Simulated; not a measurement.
# Infrared spectrum of LiH from first principles

LiH, cubic, space group Fm3̄m (No. 225), with a = 4.007 Å. Zone-centre modes computed with PBE by density-functional perturbation theory on 4 × 4 × 4 wavevectors (a plane-wave cutoff of 1007 eV and 8 × 8 × 8 k-points). Each line is drawn with a width of 6 cm⁻¹, chosen for the plot; the lines are those of transverse modes, and the longitudinal ones of polar modes lie higher.

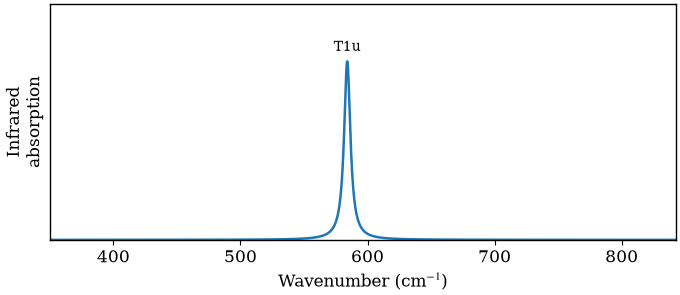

With two atoms in the primitive cell there are 3 optical modes. The two transverse ones lie at 584.0 cm⁻¹; the longitudinal one is lifted by its electric field. The vibrations raise the dielectric constant from 4.38 (electrons alone) to 14.96. By the Lyddane–Sachs–Teller relation the longitudinal partner of the single infrared mode then lies at 1080 cm⁻¹.

Cost of the run (DFPT phonons, PBE, LiH, 2 atoms, k-mesh 8×8×8, cutoff 1006.8 eV, q-mesh 4×4×4): 28 s of wall time on 2 threads of Intel Xeon Platinum 8488C (Sapphire Rapids), shared host.
